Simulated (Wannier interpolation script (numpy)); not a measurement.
# Berry curvature of FeNi₃

Awaruite (FeNi₃) (space group Pm3̄m, No. 221), with a = 3.545 Å. PBE with spin–orbit coupling in the unnamed code; Wannier functions on 4 × 4 × 4 k-points give the curvature at any point between. The map shows the x component of the Berry curvature of the filled states on the plane through Γ at right angles to z, over one repeat of the reciprocal lattice. x, y and z run along the cube edges. The majority spins point along [1 1 1]; turning them round would reverse the colours.

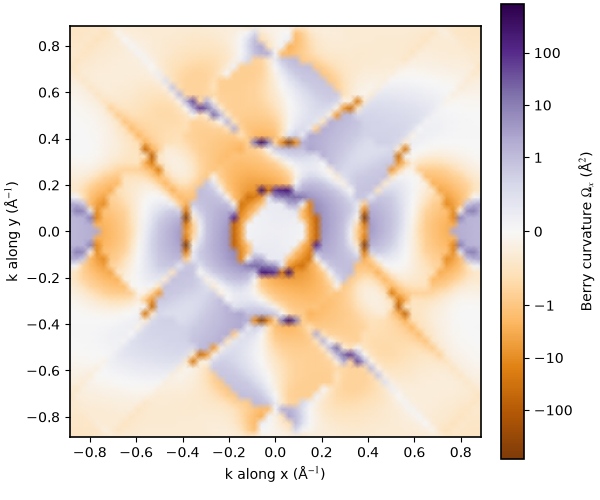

The curvature is very uneven: 0.3 % of the points hold half of its total size. Sampled on 61 × 61 points, the values run from −847 to 400 Å², and the colour scale is logarithmic away from zero. The points lie 0.030 Å⁻¹ apart; finer structure doesn't show, so thin lines can break up into dashes, and the extremes depend on the spacing. Large values arise where a filled and an empty band nearly touch. Sums over the zone, such as the Hall conductivity, therefore need dense meshes.

Unless a measurement is named, the values are calculated.

The run (Wannier interpolation script, sums over meshes up to 72×72×72, PBE, spin-orbit, FeNi3, 4 atoms, k-mesh 4×4×4, cutoff 1070 eV) took 8.6 min on 8 threads of Arm Neoverse N1, shared host. The earlier runs whose files it reads are not counted.
